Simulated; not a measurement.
# Al₂O₃: energy over the lattice constants a and c, part 3 of 3

Aim: map the energy of Al₂O₃ (R3m, No. 160; 5 atoms in the cell) over two coordinates, and find its wells, ridges and stiffness.

DFT PBE, scalar-relativistic, plane waves, PAW. The steps go on from the part before.

### 14 Energy over the grid

49 points were computed. Energies in meV/atom, from the relaxed crystal:

```tsv
lattice constant c (Å) ↓, lattice constant a (and b) (Å) →	2.822	2.893	2.964	3.034	3.105	3.176	3.247
18.91	220	115	65	61	92	154	240
18.44	200	91	37	28	56	114	196
17.97	195	81	21	7	31	84	162
17.51	207	86	20	0	17	65	137
17.04	238	109	36	8	19	60	126
16.57	292	153	71	35	37	70	128
16.11	373	223	130	84	76	100	150
```

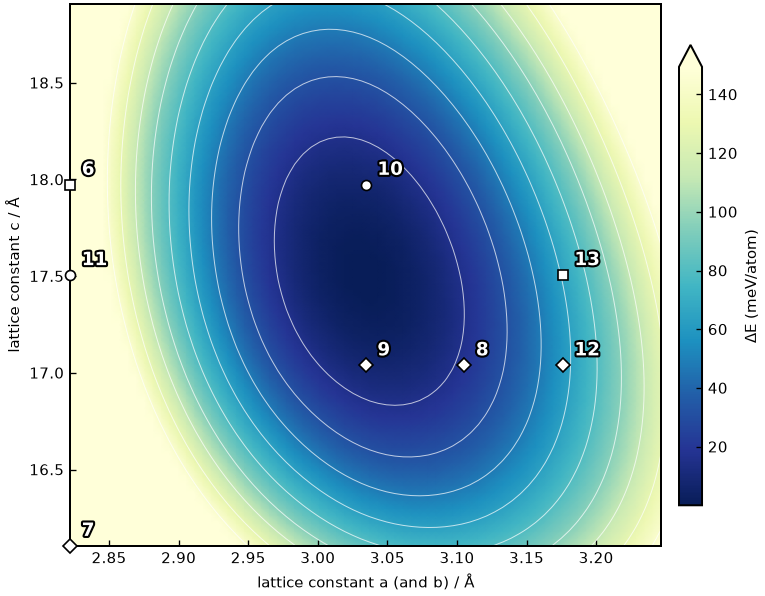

The map; numbers mark the steps of this session that print a point's run. In the figure: a smooth colour map, one colour for all values above the top of the scale. Between grid points the surface is interpolated.

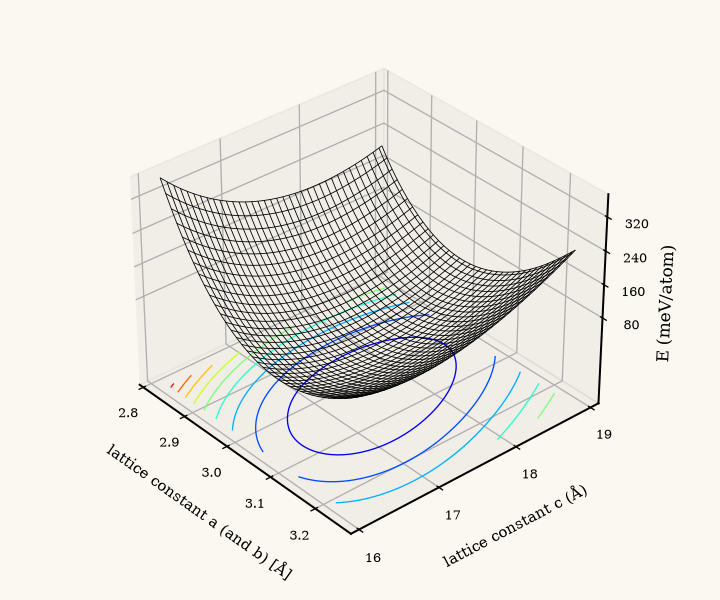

The same map in relief. The picture shows a relief with its contours projected below.

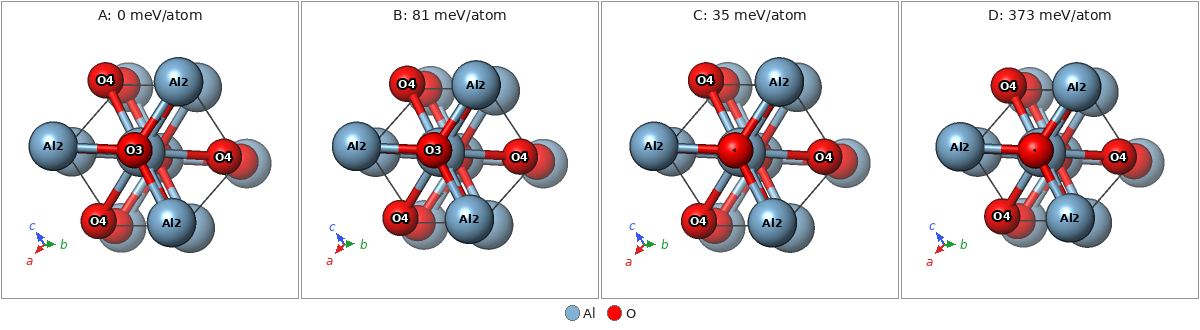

Structures on the grid, at one scale: A at (3.034 Å, 17.51 Å); B at (2.893 Å, 17.97 Å); C at (3.034 Å, 16.57 Å); D at (2.822 Å, 16.11 Å).

The band gap on the k-mesh (eV) at each point:

```
lattice constant c (Å) ↓, lattice constant a (and b) (Å) →  2.822  2.893  2.964  3.034  3.105  3.176  3.247
                                                     18.91   4.77   4.43   3.97   3.52   3.10   2.70   2.32
                                                     18.44   5.16   4.65   4.17   3.71   3.26   2.84   2.45
                                                     17.97   5.39   4.86   4.35   3.87   3.41   2.98   2.57
                                                     17.51   5.59   5.04   4.51   4.01   3.54   3.10   2.68
                                                     17.04   5.77   5.20   4.66   4.15   3.67   3.22   2.79
                                                     16.57   5.92   5.33   4.78   4.27   3.79   3.33   2.91
                                                     16.11   6.04   5.45   4.90   4.38   3.90   3.45   3.03
```

The pressure (GPa) at each point:

| lattice constant c (Å) ↓, lattice constant a (and b) (Å) → | 2.822 | 2.893 | 2.964 | 3.034 | 3.105 | 3.176 | 3.247 |
| --- | --- | --- | --- | --- | --- | --- | --- |
| 18.91 | 27 | 11 | −2 | −11 | −19 | −25 | −29 |
| 18.44 | 32 | 15 | 2 | −8 | −16 | −23 | −28 |
| 17.97 | 38 | 21 | 7 | −5 | −13 | −20 | −25 |
| 17.51 | 46 | 27 | 12 | 0 | −9 | −17 | −23 |
| 17.04 | 54 | 34 | 18 | 5 | −5 | −13 | −19 |
| 16.57 | 64 | 43 | 26 | 12 | 1 | −8 | −15 |
| 16.11 | 76 | 53 | 35 | 20 | 8 | −2 | −9 |

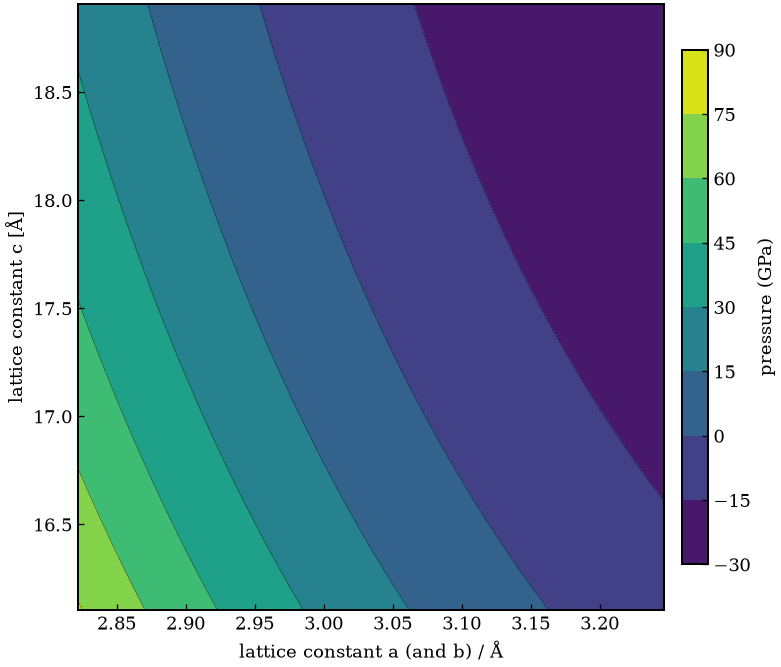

The pressure over the grid. In the figure: filled contours.

### 15 Outcome

What follows sums up all 3 parts. Changes of volume or cell count from the first structure of part 1.

| quantity | value |
| --- | --- |
| relaxed cell (conventional) | a = 3.034 Å, b = 3.034 Å, c = 17.505 Å, α = 90.00°, β = 90.00°, γ = 120.00° |
| space group (0.01 Å) | R3m (No. 160) |
| volume | 9.31 Å³/atom |
| lowest point | (3.034 Å, 17.51 Å), 0 meV/atom |
| highest computed point | (2.822 Å, 16.11 Å), 373 meV/atom above the lowest |
| band gap on the k-mesh (eV) | 2.32 at (3.247 Å, 18.91 Å) to 6.04 at (2.822 Å, 16.11 Å); 4.01 at the lowest point |
| pressure (GPa) | −29 at (3.247 Å, 18.91 Å) to 76 at (2.822 Å, 16.11 Å); 0 at the lowest point |
| time for all points | 7.2 min on 1 thread, shared host |

In words: The cell grew by 3.4 % in volume on relaxing. The lowest computed point is at (3.034 Å, 17.51 Å), which is the relaxed crystal itself. The grid shows no other well, apart from its symmetry copies. The highest computed point, (2.822 Å, 16.11 Å), lies 373 meV/atom above the lowest. Round the minimum the valley is somewhat tilted: raising lattice constant a (and b) shifts the best value of lattice constant c downwards (coupling k₁₂/√(k₁₁k₂₂) about 0.3). With the other coordinates free, the energies away from the reference would be the same or lower.

The gaps are Kohn-Sham values of a semilocal functional, not quasiparticle or optical gaps. Such gaps usually fall short of the measured ones.

Hardware for the timed run behind this: one thread of Intel Xeon Platinum 8259CL (Skylake/Cascade Lake). The machine was shared with other jobs. The program was a development build.
